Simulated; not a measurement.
# Sr2NCl: the cost of one run

Computed with an electronic-structure code (DFT PBE, scalar-relativistic, plane waves, PAW, unless a step's input says otherwise).

### Step 1. The structure to begin with

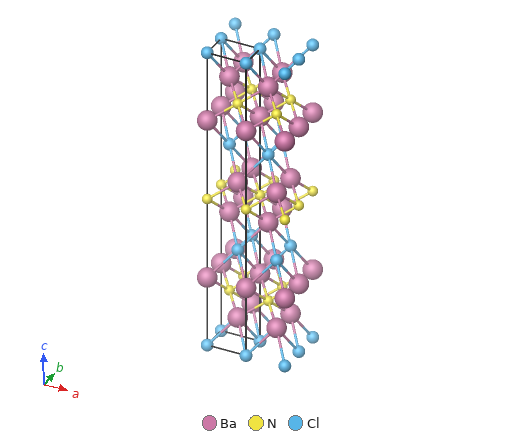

The starting structure, seen slightly off an axis (barium pink, nitrogen yellow, chlorine blue). 2×2×1 cells are drawn. Atoms on the faces are drawn again on the opposite ones. The cell drawn here is the conventional one, which holds 3 of the cells typed in the input.

Structure file:

```
CELL_PARAMETERS angstrom
2.06613 1.19288 7.64794
-2.06613 1.19288 7.64794
0.00000 -2.38576 7.64794
ATOMIC_POSITIONS crystal
Ba 0.23146 0.23146 0.23146
Ba 0.76854 0.76854 0.76854
N 0.50000 0.50000 0.50000
Cl 0.00000 0.00000 0.00000
```

The structure comes from the Materials Project (structure only).

### Step 2. Substitution of an element, cell strained: Ba → Sr, probe on a coarse mesh

What differs from the listed cell: Sr takes all sites of Ba, and lengths are scaled by 0.960 as a first guess of the size; strain xx, yy, zz, yz, xz, xy = +3.9, +3.9, +3.9, +0.0, +0.0, +0.0 %.

File input.yaml:

```yaml
crystal:
  lattice:
    - [2.060872729, 1.1898454248, 7.6284753762]
    - [-2.060872729, 1.1898454248, 7.6284753762]
    - [0.0, -2.3796908498, 7.6284753762]
  atoms:
    - { symbol: Sr, position: [0.23145582, 0.23145582, 0.23145582] }
    - { symbol: Sr, position: [0.76854418, 0.76854418, 0.76854418] }
    - { symbol: "N", position: [0.5, 0.5, 0.5] }
    - { symbol: Cl, position: [0.0, 0.0, 0.0] }
basis:
  ecutwfc: 420
kpoints:
  mp_grid: { grid: [6, 6, 6] }
hamiltonian:
  xc: pbe
scf:
  occupations: { method: gaussian, width: 0.1 }
output:
  forces: true
  stress: true
  eigenvalues: true
```

The run is started by

```sh
$ dft run input.yaml --threads 1 --pin off --max-ram 1331MiB --backend cpu --events-out ev --progress --plain --runs-dir out
```

Q: Estimate wall time and peak memory on 1 thread of an x86-64 CPU, shared host.

About 2.5 s, with a peak of 0.43 GiB.
